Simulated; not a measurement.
# Relaxation around Ge on the Zn site in ZnO

Ge on the Zn site in ZnO, a crystal with space group P6₃mc: charge state +2, in a supercell of 72 atoms. The atoms were relaxed with r²SCAN.

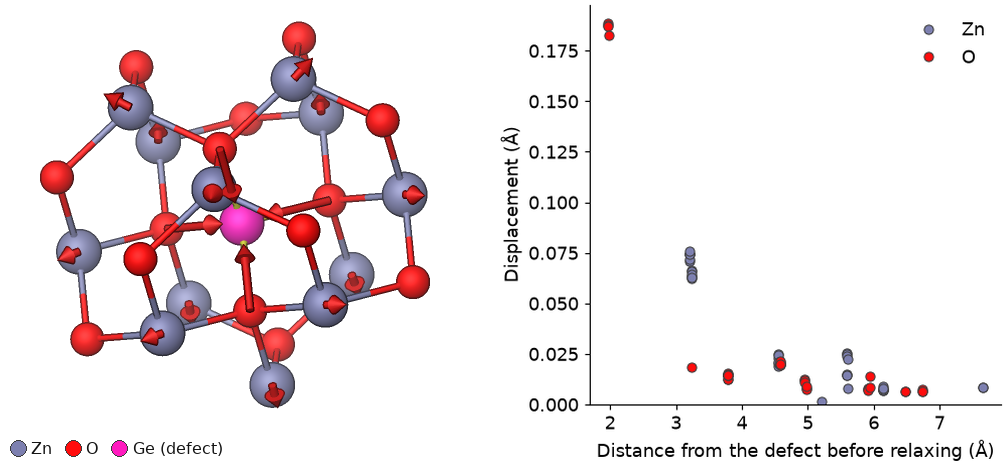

Left: the surroundings of the defect before relaxing, with arrows 8 times as long as the displacements. Right: how far each other atom moves.

The nearest neighbours of the Ge atom are four O. Their distance from it shrinks from 1.97 to 1.79 Å on average. The largest displacement of another atom is 0.19 Å; beyond 4.9 Å, half the shortest distance between a defect and its periodic image, no atom moves by more than 0.03 Å.

The run (relaxation of atoms, r2SCAN, Zn35GeO36, 72 atoms, charge +2, k-mesh 1×1×1, cutoff 500 eV) took 3.9 min on 4 threads of Arm Neoverse V1, shared host.
